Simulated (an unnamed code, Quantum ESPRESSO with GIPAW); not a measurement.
**1H and 19F NMR of NH4F, calculated**

The task is to compute the NMR parameters of NH4F site by site.

Method: DFT, PBEsol, plane-wave PAW (pslibrary 1.0.0 recipes), scalar-relativistic, GIPAW; a patched development version of the program, in Quantum ESPRESSO with GIPAW 8.0dev (patched build).

## Step 1: The starting structure

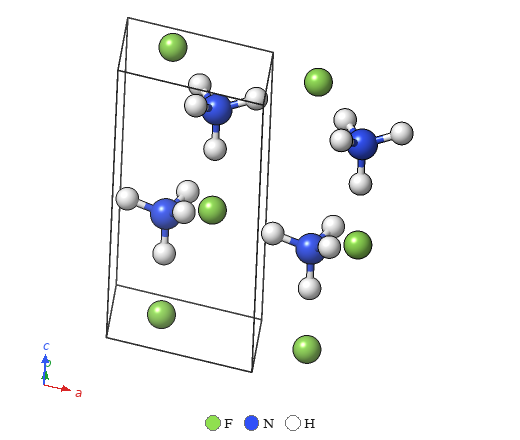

The starting structure, seen slightly off an axis (fluorine green, nitrogen blue, hydrogen white). 2×1×1 cells are drawn. Some periodic images of atoms are drawn too.

The cell is an entry of the Crystallography Open Database; it need not be the form that is stable at ambient conditions.

This structure had its atoms relaxed beforehand (DFT, PBEsol-D3(BJ), plane-wave PAW, default files (PAW set soft_2), scalar-relativistic, the unnamed code), starting from the database entry, since shieldings follow bond lengths closely.

## Step 2: Ground state

GIPAW is a response on top of the ground state, so the wavefunctions come first. Their errors pass straight into the induced current, hence the tight threshold. No empty states are asked for: the response is solved without them. The mesh has a spacing of 0.44 Å⁻¹ at most. The PAW files were made with ld1.x from the pslibrary 1.0.0 recipes, with GIPAW reconstruction switched on (the recipe of F slightly mended, as the packaged one fails to give a sound file).

Contents of scf.in:

```
&control
  calculation = 'scf'
  prefix = 'x'
  outdir = './tmp/'
  pseudo_dir = './'
/
&system
  ibrav = 0
  nat = 12
  ntyp = 3
  ecutwfc = 55
  ecutrho = 340
  nbnd = 16
/
&electrons
  conv_thr = 1.0d-10
  mixing_beta = 0.7
  electron_maxstep = 100
/
ATOMIC_SPECIES
  F 18.998 F.pbesol-n-kjpaw_psl.1.0.0-gipaw.UPF
  N 14.007 N.pbesol-n-kjpaw_psl.1.0.0-gipaw.UPF
  H 1.008 H.pbesol-kjpaw_psl.1.0.0-gipaw.UPF
CELL_PARAMETERS angstrom
  4.43600000 0.00000000 0.00000000
  -2.21800000 3.84168869 0.00000000
  0.00000000 0.00000000 7.15800000
ATOMIC_POSITIONS crystal
  F 0.66666667 0.33333333 0.49782934
  F 0.33333333 0.66666667 -0.00217066
  N 0.66666667 0.33333333 0.87428382
  N 0.33333333 0.66666667 0.37428382
  H 0.53693278 0.07386556 0.92334069
  H 0.07386556 0.53693278 0.42334069
  H 0.53693278 0.46306722 0.92334069
  H 0.46306722 0.92613444 0.42334069
  H 0.92613444 0.46306722 0.92334069
  H 0.46306722 0.53693278 0.42334069
  H 0.66666667 0.33333333 0.72636478
  H 0.33333333 0.66666667 0.22636478
K_POINTS automatic
  4 4 2 0 0 0
```

Started as:

```bash
mpirun -np 8 pw.x -nk 8 -in scf.in > scf.out
```

Output:

```text
[...]
as large as its charge; the limit is 4.5
     Functions over the limit replaced by smooth ones with the moment of the charge, as mend_augmentation asks: 2
     This moves results (see INPUT_PW). Waves and levels in the save fit builds from 8.0dev_s219 on
     using ibrav=0 with symmetry is DISCOURAGED, use correct ibrav instead

     bravais-lattice index     =            0
     lattice parameter (alat)  =       8.3828  a.u.
     unit-cell volume          =     823.1936 (a.u.)^3
     number of atoms/cell      =           12
     number of atomic types    =            3
     number of electrons       =        32.00
     number of Kohn-Sham states=           16
     kinetic-energy cutoff     =      55.0000  Ry
     charge density cutoff     =     340.0000  Ry
     scf convergence threshold =      1.0E-10
     mixing beta               =       0.7000
     number of iterations used =            8  plain     mixing
     Exchange-correlation= SLA-PW-PSX-PSC
                           (   1   4  10   8   0   0   0)
[...]
F                 7.00    18.99800     F ( 1.00)
     N                 5.00    14.00700     N ( 1.00)
     H                 1.00     1.00800     H ( 1.00)

     12 Sym. Ops. (no inversion) found ( 6 have fractional translation)
[...]
number of k points=     8
[...]
Dense  grid:    87229 G-vectors     FFT dimensions: (  50,  50,  80)

     Smooth grid:    45411 G-vectors     FFT dimensions: (  40,  40,  64)

     Check: negative core charge=   -0.000005

     Initial potential from superposition of free atoms

     starting charge      31.9999, renormalised to      32.0000
     Starting wfcs are   24 randomized atomic wfcs

     Self-consistent Calculation

     iteration #  1     ecut=    55.00 Ry     beta= 0.70
     Davidson diagonalization with overlap
     ethr =  1.00E-02,  avg # of iterations =  2.0

     total energy              =    -182.45731338 Ry
     estimated scf accuracy    <       1.15248726 Ry

     iteration #  2     ecut=    55.00 Ry     beta= 0.70
     Davidson diagonalization with overlap
     ethr =  3.60E-03,  avg # of iterations =  2.0

     total energy              =    -182.79852251 Ry
     estimated scf accuracy    <       0.53473957 Ry

     iteration #  3     ecut=    55.00 Ry     beta= 0.70
     Davidson diagonalization with overlap
     ethr =  1.67E-03,  avg # of iterations =  2.0

     total energy              =    -182.87944128 Ry
     estimated scf accuracy    <       0.01508274 Ry

[...]
total energy              =    -182.88532068 Ry
[...]
iteration # 11     ecut=    55.00 Ry     beta= 0.70
     Davidson diagonalization with overlap
     ethr =  8.85E-11,  avg # of iterations =  2.0

     total energy              =    -182.88532068 Ry
     estimated scf accuracy    <          7.7E-09 Ry

     iteration # 12     ecut=    55.00 Ry     beta= 0.70
     Davidson diagonalization with overlap
     ethr =  2.41E-11,  avg # of iterations =  2.6

     End of self-consistent calculation
     [one-electron energies left out]

!    total energy              =    -182.88532068 Ry
     total all-electron energy =      -626.370107 Ry
     estimated scf accuracy    <          6.1E-11 Ry

     The total energy is the sum of the following terms:
     one-electron contribution =    -121.00199784 Ry
     hartree contribution      =      72.50608049 Ry
     xc contribution           =     -35.93011597 Ry
     ewald contribution        =     -61.77916034 Ry
     one-center paw contrib.   =     -36.68012702 Ry

     convergence has been achieved in  12 iterations
[...]
JOB DONE.
```

The job ended after 4.8 s (8 MPI ranks of Arm Neoverse V2, shared host; peak memory 0.89 GiB; 38 s of CPU time).

It converged in 12 cycles to an estimated accuracy of 6e-11 Ry, on 8 irreducible k-points.

## Step 3: Magnetic response

The job finds the current that a weak uniform field induces (applied as a long wave, q_gipaw) and the field that this current makes at each nucleus. On atoms with p or d valence electrons much of the paramagnetic part arises close to the nucleus, where the PAW partial waves rebuild the true states. pawproj makes the reconstruction use the PAW data sets' own projectors.

Contents of nmr.in:

```
&inputgipaw
  job = 'nmr'
  prefix = 'x'
  tmp_dir = './tmp/'
  restart_mode = 'from_scratch'
  verbosity = 'low'
  q_gipaw = 0.01
  spline_ps = .true.
  conv_threshold = 1.0d-14
  use_nmr_macroscopic_shape = .false.
  pawproj(1) = .true.
  pawproj(2) = .true.
  pawproj(3) = .true.
/
```

Started as:

```bash
mpirun -np 8 gipaw.x -in nmr.in > nmr.out
```

Output:

```text
[banner, memory and clock lines left out]
[a note of our patched build left out]

     Parallelizing q-star over 1 images

     IMPORTANT: XC functional enforced from input :
     Exchange-correlation= PBESOL
                           (   1   4  10   8   0   0   0)
     Any further DFT definition will be discarded
     Please, verify this is what you really want

     In N.pbesol-n-kjpaw_psl.1.0.0-gipaw.UPF the largest augmentation function (projectors 1 and 4, L = 1) is 9.4 times
     as large as its charge; the limit is 4.5
     Functions over the limit replaced by smooth ones with the moment of the charge, as in the saved run: 2

     Check: negative core charge=   -0.000005
[...]
projs nearly linearly dependent: l=0  n1,n2= 1, 2  s=  0.99970544
[...]
WARNING: some symmetry operations do not permute x, y and z, so the susceptibility and the shape term are
     wrong: all shieldings move alike (in wurtzite BN nosym gave 13 and 6 ppm more at 3 and 6 points an axis).
     Run pw.x with nosym, and raise the mesh until the susceptibility stays

     alpha_pv=     38.4571 eV

     spline_ps is .false., expect some extrapolation errors

     q-space interpolation up to    66.00 Rydberg

     GIPAW job: nmr
     NMR macroscopic correction: no
[...]
Computing the magnetic susceptibility     isolve=0    ethr=  0.1000E-13
     Starting from scratch
     k-point #    1 of     8      pool #  1    cpu time:       0.4
[...]
End of magnetic susceptibility calculation

     f-sum rule (1st term):
           -28.8470          0.0000          0.0000
             0.0000        -28.8470          0.0000
             0.0000          0.0000        -28.8504

     f-sum rule (2nd term):
            -0.9493          0.0000          0.0000
            -0.0000         -0.9493          0.0000
             0.0000          0.0000         -0.9501

     f-sum rule (should be   -29.7911):
           -29.7964          0.0000          0.0000
             0.0000        -29.7964          0.0000
             0.0000          0.0000        -29.8005

[... susceptibilities left out ...]
     Contributions to the NMR chemical shifts: -------------------------------

     Macroscopic shape contribution in ppm:                    0.00
             0.0000          0.0000          0.0000
             0.0000          0.0000          0.0000
             0.0000          0.0000          0.0000

     Core contribution in ppm:

     Atom  1  F   pos: (  0.500000  0.288675  0.803305)  core sigma:         305.83
     Atom  2  F   pos: ( -0.000000  0.577350 -0.003503)  core sigma:         305.83
     Atom  3  N   pos: (  0.500000  0.288675  1.410758)  core sigma:         235.22
     Atom  4  N   pos: ( -0.000000  0.577350  0.603950)  core sigma:         235.22
     Atom  5  H   pos: (  0.500000  0.063969  1.489917)  core sigma:           0.00
     Atom  6  H   pos: ( -0.194601  0.464997  0.683109)  core sigma:           0.00
     Atom  7  H   pos: (  0.305399  0.401028  1.489917)  core sigma:           0.00
     Atom  8  H   pos: (  0.000000  0.802056  0.683109)  core sigma:           0.00
     Atom  9  H   pos: (  0.694601  0.401028  1.489917)  core sigma:           0.00
     Atom 10  H   pos: (  0.194601  0.464997  0.683109)  core sigma:           0.00
     Atom 11  H   pos: (  0.500000  0.288675  1.172074)  core sigma:           0.00
     Atom 12  H   pos: ( -0.000000  0.577350  0.365266)  core sigma:           0.00

     Bare contribution in ppm:

     Atom  1  F   pos: (  0.500000  0.288675  0.803305)  bare sigma:          80.40
[...]
Atom  2  F   pos: ( -0.000000  0.577350 -0.003503)  bare sigma:          80.40
[...]
Atom  3  N   pos: (  0.500000  0.288675  1.410758)  bare sigma:          45.25
[...]
Atom  4  N   pos: ( -0.000000  0.577350  0.603950)  bare sigma:          45.25
[...]
Atom  5  H   pos: (  0.500000  0.063969  1.489917)  bare sigma:          15.36
[...]
Atom  6  H   pos: ( -0.194601  0.464997  0.683109)  bare sigma:          15.36
[...]
Atom  7  H   pos: (  0.305399  0.401028  1.489917)  bare sigma:          15.36
[...]
Atom  8  H   pos: (  0.000000  0.802056  0.683109)  bare sigma:          15.36
[...]
Atom  9  H   pos: (  0.694601  0.401028  1.489917)  bare sigma:          15.36
[...]
Atom 10  H   pos: (  0.194601  0.464997  0.683109)  bare sigma:          15.36
[...]
Atom 11  H   pos: (  0.500000  0.288675  1.172074)  bare sigma:          15.10
[...]
Atom 12  H   pos: ( -0.000000  0.577350  0.365266)  bare sigma:          15.10
[...]
Diamagnetic contribution in ppm:

     Atom  1  F   pos: (  0.500000  0.288675  0.803305)  dia sigma:          42.89
[...]
Atom  2  F   pos: ( -0.000000  0.577350 -0.003503)  dia sigma:          42.89
[...]
Atom  3  N   pos: (  0.500000  0.288675  1.410758)  dia sigma:           7.49
[...]
Atom  4  N   pos: ( -0.000000  0.577350  0.603950)  dia sigma:           7.49
[...]
Paramagnetic contribution in ppm:

     Atom  1  F   pos: (  0.500000  0.288675  0.803305)  para sigma:         115.32
[...]
Atom  2  F   pos: ( -0.000000  0.577350 -0.003503)  para sigma:         115.32
[...]
Atom  3  N   pos: (  0.500000  0.288675  1.410758)  para sigma:         -30.62
[...]
Atom  4  N   pos: ( -0.000000  0.577350  0.603950)  para sigma:         -30.62
[...]
Atom  5  H   pos: (  0.500000  0.063969  1.489917)  para sigma:           0.00
[...]
Atom  6  H   pos: ( -0.194601  0.464997  0.683109)  para sigma:           0.00
[...]
Atom  7  H   pos: (  0.305399  0.401028  1.489917)  para sigma:           0.00
[...]
Atom  8  H   pos: (  0.000000  0.802056  0.683109)  para sigma:           0.00
[...]
Atom  9  H   pos: (  0.694601  0.401028  1.489917)  para sigma:           0.00
[...]
Atom 10  H   pos: (  0.194601  0.464997  0.683109)  para sigma:           0.00
[...]
Atom 11  H   pos: (  0.500000  0.288675  1.172074)  para sigma:           0.00
[...]
Atom 12  H   pos: ( -0.000000  0.577350  0.365266)  para sigma:           0.00
[...]
Paramagnetic US occ-occ contribution in ppm:

     Atom  1  F   pos: (  0.500000  0.288675  0.803305)  para_oo sigma:          -0.40
[...]
Atom  2  F   pos: ( -0.000000  0.577350 -0.003503)  para_oo sigma:          -0.40
[...]
Atom  3  N   pos: (  0.500000  0.288675  1.410758)  para_oo sigma:          -0.35
[...]
Atom  4  N   pos: ( -0.000000  0.577350  0.603950)  para_oo sigma:          -0.35
[...]
Atom  5  H   pos: (  0.500000  0.063969  1.489917)  para_oo sigma:           0.00
[...]
Atom  6  H   pos: ( -0.194601  0.464997  0.683109)  para_oo sigma:           0.00
[...]
Atom  7  H   pos: (  0.305399  0.401028  1.489917)  para_oo sigma:           0.00
[...]
Atom  8  H   pos: (  0.000000  0.802056  0.683109)  para_oo sigma:           0.00
[...]
Atom  9  H   pos: (  0.694601  0.401028  1.489917)  para_oo sigma:           0.00
[...]
Atom 10  H   pos: (  0.194601  0.464997  0.683109)  para_oo sigma:           0.00
[...]
Atom 11  H   pos: (  0.500000  0.288675  1.172074)  para_oo sigma:           0.00
[...]
Atom 12  H   pos: ( -0.000000  0.577350  0.365266)  para_oo sigma:           0.00
[...]
Paramagnetic US L_R Q_R contribution in ppm:

     Atom  1  F   pos: (  0.500000  0.288675  0.803305)  para_lq sigma:        -316.79
[...]
Atom  2  F   pos: ( -0.000000  0.577350 -0.003503)  para_lq sigma:        -316.79
[...]
Atom  3  N   pos: (  0.500000  0.288675  1.410758)  para_lq sigma:         -47.65
[...]
Atom  4  N   pos: ( -0.000000  0.577350  0.603950)  para_lq sigma:         -47.65
[...]
Atom  5  H   pos: (  0.500000  0.063969  1.489917)  para_lq sigma:           0.00
[...]
Atom  6  H   pos: ( -0.194601  0.464997  0.683109)  para_lq sigma:           0.00
[...]
Atom  7  H   pos: (  0.305399  0.401028  1.489917)  para_lq sigma:           0.00
[...]
Atom  8  H   pos: (  0.000000  0.802056  0.683109)  para_lq sigma:           0.00
[...]
Atom  9  H   pos: (  0.694601  0.401028  1.489917)  para_lq sigma:           0.00
[...]
Atom 10  H   pos: (  0.194601  0.464997  0.683109)  para_lq sigma:           0.00
[...]
Atom 11  H   pos: (  0.500000  0.288675  1.172074)  para_lq sigma:           0.00
[...]
Atom 12  H   pos: ( -0.000000  0.577350  0.365266)  para_lq sigma:           0.00
[...]
Total NMR chemical shifts in ppm: ---------------------------------------
     (adopting the Simpson convention for anisotropy and asymmetry)-----------

     Atom  1  F   pos: (  0.500000  0.288675  0.803305)  Total sigma:         227.24
           226.6312         -0.0000          0.0000
            -0.0000        226.6312         -0.0000
             0.0000         -0.0000        228.4647

     F       1    anisotropy:      1.83    eta:    0.0000
[...]
Atom  2  F   pos: ( -0.000000  0.577350 -0.003503)  Total sigma:         227.24
[... its tensor is left out ...]
     Atom  3  N   pos: (  0.500000  0.288675  1.410758)  Total sigma:         209.34
           209.2310         -0.0000         -0.0000
            -0.0000        209.2310          0.0000
            -0.0000          0.0000        209.5435

     N       3    anisotropy:      0.31    eta:    0.0000
[...]
Atom  4  N   pos: ( -0.000000  0.577350  0.603950)  Total sigma:         209.34
[... its tensor is left out ...]
     Atom  5  H   pos: (  0.500000  0.063969  1.489917)  Total sigma:          16.31
             5.9293          0.0000          0.0000
            -0.0000         33.4667         -9.4153
            -0.0000         -9.4359          9.5471

     H       5    anisotropy:     30.63    eta:    0.0171
[...]
Atom  6  H   pos: ( -0.194601  0.464997  0.683109)  Total sigma:          16.31
[... its tensor is left out ...]
     Atom  7  H   pos: (  0.305399  0.401028  1.489917)  Total sigma:          16.31
[... its tensor is left out ...]
     Atom  8  H   pos: (  0.000000  0.802056  0.683109)  Total sigma:          16.31
[... its tensor is left out ...]
     Atom  9  H   pos: (  0.694601  0.401028  1.489917)  Total sigma:          16.31
[... its tensor is left out ...]
     Atom 10  H   pos: (  0.194601  0.464997  0.683109)  Total sigma:          16.31
[... its tensor is left out ...]
     Atom 11  H   pos: (  0.500000  0.288675  1.172074)  Total sigma:          16.05
             5.6427          0.0000         -0.0000
             0.0000          5.6427          0.0000
            -0.0000          0.0000         36.8560

     H      11    anisotropy:     31.21    eta:    0.0000
[...]
Atom 12  H   pos: ( -0.000000  0.577350  0.365266)  Total sigma:          16.05
[... its tensor is left out ...]
```

Wall time 33 s (8 MPI ranks); peak memory 0.66 GiB; 4.4 min of CPU time.

The f-sum rule is met to 0.0094 of 29.8 (0.03 %). Converged shieldings require that this miss be small, but a small miss does not prove them. gipaw.x warns that with these symmetry operations the susceptibility and the shape term are unreliable; the other terms are not touched. This build smooths some augmentation functions of the files as it reads them, which, it says, moves results; by how much was not measured here.

From the symmetric part of each tensor, with principal values σ11 ≤ σ22 ≤ σ33: σ_iso is their mean, the span is σ33 − σ11 and the skew 3(σ_iso − σ22)/span. (gipaw.x prints an anisotropy in another convention.)

| site | atom no. | atoms in cell | σ_iso (ppm) | span (ppm) | skew |
| --- | --- | --- | --- | --- | --- |
| F | 1 | 2 | 227.2 | 1.8 | 1.00 |
| N | 3 | 2 | 209.3 | 0.3 | 1.00 |
| H(1) | 5 | 6 | 16.31 | 30.81 | 0.98 |
| H(2) | 11 | 2 | 16.05 | 31.21 | 1.00 |

The macroscopic shape term is switched off. For a spherical sample the valence susceptibility of this run would add about 5 ppm to every site, a rough estimate, since the susceptibility converges slowly and lacks part of the PAW terms, above all in hexagonal and trigonal cells. Differences within the crystal don't depend on it, but shieldings of different compounds can't be compared to better than a few ppm without it.

An axis of order three or more runs through F, N and H(2), so two principal values coincide and the skew is ±1. In this run the largest span is that of H(2) (site symmetry 3m), with principal values 5.64, 5.64 and 36.86 ppm. On H(1) the most shielded direction lies along its short bond to N. On H(2) the most shielded direction lies along its short bond to N.

How the isotropic values are made up (ppm). The core part is that of the free atom's core; bare is the current of the smooth valence states; the last two are what the PAW spheres add to the diamagnetic and the paramagnetic current:

| site | core | bare | reconstruction, dia | reconstruction, para |
| --- | --- | --- | --- | --- |
| F | 305.8 | 80.4 | 42.9 | -201.9 |
| N | 235.2 | 45.3 | 7.5 | -78.6 |
| H(1) | 0.0 | 15.4 | 0.9 | 0.0 |
| H(2) | 0.0 | 15.1 | 0.9 | 0.0 |

(Continued in part 2 of 2.)

[Banner, clock, file and message-heading lines were taken out of the pw.x and gipaw.x logs.]

[Logs are printed without paths, hosts, clocks, repeated set-up lines and the standing remarks that a program may print on its own settings, such as how far it seeks lower states.]

[Hosts, paths, dates, database ids (printed as entryN), source tags and the programs' standing remarks are cut or masked in the printed files.]

[Where no reference line passes its bar on scatter, no shift is given, so a measured shift of this compound may stand uncompared.]
